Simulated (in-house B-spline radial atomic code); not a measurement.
# Pt²⁷⁺: ionisation energy by several methods

Wanted: one ionisation energy, Pt²⁷⁺ to configuration [Kr] 4d10 4f4, up the ladder of functionals.

Program: in-house B-spline radial atomic code version 1. Level of theory: scalar-relativistic (X2C), several functionals, spin-polarised; spherical all-electron atom at the radial basis limit. These are calculated values, not measurements, unless marked.

## 1. The atom as given

```
element       : platinum (Z = 78)
charge        : +27
electrons     : 51
configuration : [Kr] 4d10 4f5
nucleus       : Fermi, rms radius 5.427 fm
```

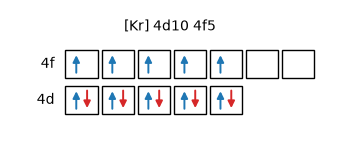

The shells outside the core, filled by Hund's rule for the drawing.

Where spins are not typed, each open shell is filled with up spins first.

## 2. PW91, a GGA

Settings of the run:

```ini
Z = 78
electrons = 51.0
configuration = [Kr] 4d10 4f5
hamiltonian = x2c
method = pw91,pw91
spin_polarised = True
nucleus = fermi
rms_radius = 5.427
mass_number = 195
atomic_mass = 194.964794325
speed_of_light = 137.035999084
```

Results of the run (chosen fields of its result record, rounded):

```text
{
  "status": "converged",
  "scf [iteration, energy, orbital gradient]": [
    [1, -17993.0217227, 3.48],
    [2, -18065.1664336, 1.46],
    [3, -18078.1067651, 0.455],
    [4, -18079.3918748, 0.143],
    [5, -18079.492171, 0.0542],
    [6, -18079.5151186, 0.00265],
    [7, -18079.5151503, 3.32e-05],
    [8, -18079.5151503, 1.72e-06],
    [9, -18079.5151503, 2.51e-08]
  ],
  "energy [hartree]": {"total": -18079.5151503, "kinetic": 20742.9010055, "nuclear": -43781.9440039, "coulomb": 5287.63939059, "xc": -328.111542448},
  "orbitals [hartree, bohr; first row names the columns]": [
    ["name", "occ", "eps", "<r>", "<r^2>", "<1/r>", "r_max"],
    ["1s up", 1.0, -2904.3466, 0.016315, 0.00037528, 104.13, 0.0096379],
    ["1s down", 1.0, -2904.3473, 0.016315, 0.00037528, 104.13, 0.0096379],
    ["2s up", 1.0, -537.09997, 0.071522, 0.006119, 24.427, 0.061054],
    ["2s down", 1.0, -537.09272, 0.071519, 0.0061185, 24.428, 0.061054],
    ["2p up", 3.0, -471.74862, 0.064613, 0.0051207, 19.976, 0.049935],
    ["2p down", 3.0, -471.74318, 0.06461, 0.0051202, 19.976, 0.049935],
    ["3s up", 1.0, -151.25352, 0.18626, 0.039803, 8.7864, 0.17273],
    ["3s down", 1.0, -151.04608, 0.1861, 0.039733, 8.7972, 0.17264],
    ["3p up", 3.0, -132.096, 0.18687, 0.040578, 7.6105, 0.17132],
    ["3p down", 3.0, -131.88732, 0.18667, 0.040492, 7.6201, 0.1712],
    ["3d up", 5.0, -110.48461, 0.16994, 0.033787, 7.0509, 0.1397],
    ["3d down", 5.0, -110.32447, 0.1697, 0.033687, 7.0594, 0.13957],
    ["4s up", 1.0, -56.021493, 0.39942, 0.17975, 3.8313, 0.38307],
    ["4s down", 1.0, -55.70567, 0.39992, 0.18018, 3.8228, 0.38325],
    ["4p up", 3.0, -49.380364, 0.41796, 0.19795, 3.3958, 0.39886],
    ["4p down", 3.0, -49.078954, 0.41862, 0.19855, 3.3875, 0.39909],
    ["4d up", 5.0, -41.205382, 0.42875, 0.21066, 3.0899, 0.4008],
    ["4d down", 5.0, -40.908309, 0.42976, 0.21163, 3.0804, 0.40118],
    ["4f up", 5.0, -32.515293, 0.41684, 0.19992, 2.8088, 0.348]
  ],
  "sum_r [bohr^k]": {"-1": 583.6926, "1": 13.44042, "2": 5.364298},
  "radius_at_0.001 [bohr]": 1.258,
  "radius_enclosing [bohr]": {"0.5": 0.2148, "0.9": 0.5237, "0.99": 0.7589},
  "slater [hartree]": {
    "F0(4d up,4d up)": 2.0935,
    "F2(4d up,4d up)": 1.0689,
    "F4(4d up,4d up)": 0.7242,
    "F0(4d up,4d down)": 2.0911,
    "F2(4d up,4d down)": 1.068,
    "F4(4d up,4d down)": 0.72354,
    "F0(4d up,4f up)": 2.1151,
    "F2(4d up,4f up)": 1.0603,
    "F4(4d up,4f up)": 0.69035,
    "G1(4d up,4f up)": 1.1451,
    "G3(4d up,4f up)": 0.77122,
    "G5(4d up,4f up)": 0.56106,
    "F0(4d down,4d down)": 2.0886,
    "F2(4d down,4d down)": 1.0671,
    "F4(4d down,4d down)": 0.72288,
    "F0(4d down,4f up)": 2.1127,
    "F2(4d down,4f up)": 1.0593,
    "F4(4d down,4f up)": 0.68967,
    "F0(4f up,4f up)": 2.1711,
    "F2(4f up,4f up)": 1.1399,
    "F4(4f up,4f up)": 0.74123,
    "F6(4f up,4f up)": 0.54143
  },
  "ionisation_energy [hartree]": 33.470669
}
```

It took 0.43 s on 1 thread, shared host.

The run also solves the next ion with the same method; the record keeps the difference, ionisation_energy. radius_at_0.001 is where the density falls to 0.001 electrons per bohr³.

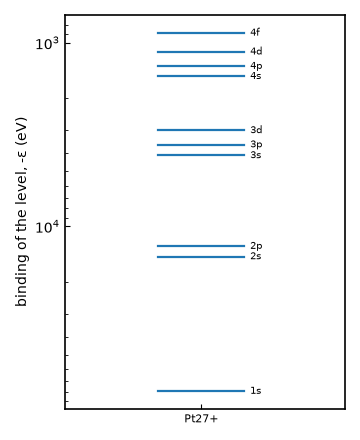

Orbital energies of this run on a logarithmic scale (up spins).

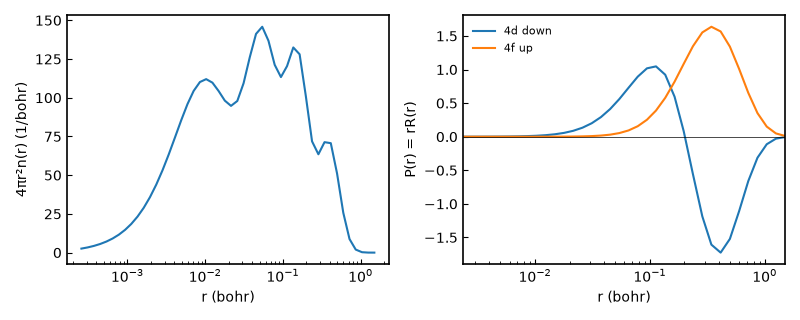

Radial density (left) and the radial functions of 4d down, 4f up (right).

On the record's full grid the radial density has clear maxima near r = 0.010, 0.054, 0.14, 0.34 bohr.

## 3. BLYP, a GGA

The settings differ from step 2 so:

```diff
@@ -4,3 +4,3 @@
 hamiltonian = x2c
-method = pw91,pw91
+method = b88,lyp
 spin_polarised = True
```

Result record:

```text
{
  "status": "converged",
  "iterations": 9,
  "energy [hartree]": {"total": -18079.0713772, "kinetic": 20743.0956365, "nuclear": -43781.9231886, "coulomb": 5287.41426789, "xc": -327.658092969},
  "orbitals [hartree, bohr; first row names the columns]": [
    ["name", "occ", "eps", "<r>"],
    ["1s up", 1.0, -2904.3806, 0.016314],
    ["1s down", 1.0, -2904.3813, 0.016314],
    ["2s up", 1.0, -537.09279, 0.071521],
    ["2s down", 1.0, -537.08581, 0.071519],
    ["2p up", 3.0, -471.73854, 0.064613],
    ["2p down", 3.0, -471.7333, 0.06461],
    ["3s up", 1.0, -151.23159, 0.18627],
    ["3s down", 1.0, -151.02468, 0.1861],
    ["3p up", 3.0, -132.07446, 0.18688],
    ["3p down", 3.0, -131.86629, 0.18668],
    ["3d up", 5.0, -110.46448, 0.16995],
    ["3d down", 5.0, -110.30474, 0.16971],
    ["4s up", 1.0, -55.997071, 0.39944],
    ["4s down", 1.0, -55.677687, 0.39993],
    ["4p up", 3.0, -49.356491, 0.41801],
    ["4p down", 3.0, -49.05149, 0.41865],
    ["4d up", 5.0, -41.184072, 0.42883],
    ["4d down", 5.0, -40.883362, 0.4298],
    ["4f up", 5.0, -32.496069, 0.41696]
  ],
  "sum_r [bohr^k]": {"-1": 583.6938, "1": 13.44193, "2": 5.366121},
  "ionisation_energy [hartree]": 33.4514773
}
```

It took 0.39 s on 1 thread, shared host.

## 4. revTPSS, a meta-GGA

The settings differ from step 3 so:

```diff
@@ -4,3 +4,3 @@
 hamiltonian = x2c
-method = b88,lyp
+method = revtpss,revtpss
 spin_polarised = True
```

Result record:

```text
{
  "status": "converged",
  "iterations": 7,
  "energy [hartree]": {"total": -18075.8097087, "kinetic": 20736.9732653, "nuclear": -43775.2645156, "coulomb": 5286.85404409, "xc": -324.372502518},
  "orbitals [hartree, bohr; first row names the columns]": [
    ["name", "occ", "eps", "<r>"],
    ["1s up", 1.0, -2905.9167, 0.01631],
    ["1s down", 1.0, -2905.9175, 0.01631],
    ["2s up", 1.0, -537.28038, 0.071509],
    ["2s down", 1.0, -537.27528, 0.071507],
    ["2p up", 3.0, -471.69563, 0.064626],
    ["2p down", 3.0, -471.69122, 0.064624],
    ["3s up", 1.0, -151.33484, 0.1862],
    ["3s down", 1.0, -151.16058, 0.18601],
    ["3p up", 3.0, -132.10324, 0.18688],
    ["3p down", 3.0, -131.91526, 0.18665],
    ["3d up", 5.0, -110.4658, 0.16998],
    ["3d down", 5.0, -110.30957, 0.16973],
    ["4s up", 1.0, -56.089335, 0.39958],
    ["4s down", 1.0, -55.776868, 0.40012],
    ["4p up", 3.0, -49.421712, 0.41808],
    ["4p down", 3.0, -49.118001, 0.41873],
    ["4d up", 5.0, -41.215531, 0.42875],
    ["4d down", 5.0, -40.902466, 0.42978],
    ["4f up", 5.0, -32.494631, 0.41666]
  ],
  "sum_r [bohr^k]": {"-1": 583.5982, "1": 13.44084, "2": 5.36338},
  "ionisation_energy [hartree]": 33.4484383
}
```

It took 0.6 s on 1 thread, shared host.

Meta-GGA runs start from a PBE run whose iterations are not counted.

## 5. BP86, a GGA

The settings differ from step 4 so:

```diff
@@ -4,3 +4,3 @@
 hamiltonian = x2c
-method = revtpss,revtpss
+method = b88,p86
 spin_polarised = True
```

Result record:

```text
{
  "status": "converged",
  "iterations": 9,
  "energy [hartree]": {"total": -18080.0218075, "kinetic": 20743.8282386, "nuclear": -43783.0652137, "coulomb": 5287.84693664, "xc": -328.631768947},
  "orbitals [hartree, bohr; first row names the columns]": [
    ["name", "occ", "eps", "<r>"],
    ["1s up", 1.0, -2904.4634, 0.016314],
    ["1s down", 1.0, -2904.4641, 0.016314],
    ["2s up", 1.0, -537.10262, 0.071519],
    ["2s down", 1.0, -537.09577, 0.071517],
    ["2p up", 3.0, -471.74182, 0.064612],
    ["2p down", 3.0, -471.73668, 0.064609],
    ["3s up", 1.0, -151.25432, 0.18625],
    ["3s down", 1.0, -151.04926, 0.18609],
    ["3p up", 3.0, -132.0926, 0.18686],
    ["3p down", 3.0, -131.8863, 0.18666],
    ["3d up", 5.0, -110.47543, 0.16994],
    ["3d down", 5.0, -110.3173, 0.16971],
    ["4s up", 1.0, -56.022151, 0.39942],
    ["4s down", 1.0, -55.711323, 0.39992],
    ["4p up", 3.0, -49.379912, 0.41794],
    ["4p down", 3.0, -49.083526, 0.41859],
    ["4d up", 5.0, -41.201586, 0.42869],
    ["4d down", 5.0, -40.90922, 0.42967],
    ["4f up", 5.0, -32.508895, 0.41667]
  ],
  "sum_r [bohr^k]": {"-1": 583.7093, "1": 13.43857, "2": 5.361689},
  "ionisation_energy [hartree]": 33.464443
}
```

Wall time 0.39 s (1 thread, shared host).

## 6. Results

| method | rung | total energy (hartree) | ΔSCF (eV) | −ε highest (eV) | ΔSCF less tabulated (eV) |
| --- | --- | --- | --- | --- | --- |
| PW91 | GGA | -18079.5152 | 910.78 | 884.79 (4f up) | -19.22 |
| BLYP | GGA | -18079.0714 | 910.26 | 884.26 (4f up) | -19.74 |
| BP86 | GGA | -18080.0218 | 910.61 | 884.61 (4f up) | -19.39 |
| revTPSS | meta-GGA | -18075.8097 | 910.18 | 884.22 (4f up) | -19.82 |

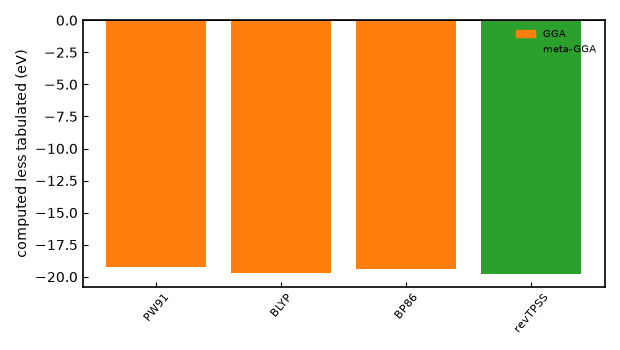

Error of each method against the tabulated value; one colour a rung.

What this shows: Against the tabulated ionisation energy, 930 ± 50 eV (tabulated theoretical; NIST Atomic Spectra Database), the best here is PW91 (-19.22 eV) and the worst revTPSS (-19.82 eV, or 2.1 %). The table's own uncertainty is as large as these misses, so the order means little. All methods miss on the same side by much the same amount, which points to something that they share. Relativistic terms that these runs lack can be as large as the gaps between close methods, so the nearest may be so by luck. Spin-orbit coupling is left out. Open shells are averaged (over orientations, and over spins where the run is restricted), while tables refer to the lowest levels.

Members of this set that are not shown: 1 did not converge; 2 used exact exchange with fractional occupations of an open shell, which is unsound here.

What each method cost (CPU seconds, one thread, shared host; runs marked * also made radial tables):

| method | CPU time | miss (eV) |
| --- | --- | --- |
| BLYP | 0.39 s | -19.74 |
| BP86 | 0.39 s | -19.39 |
| PW91* | 0.43 s | -19.22 |
| revTPSS | 0.6 s | -19.82 |
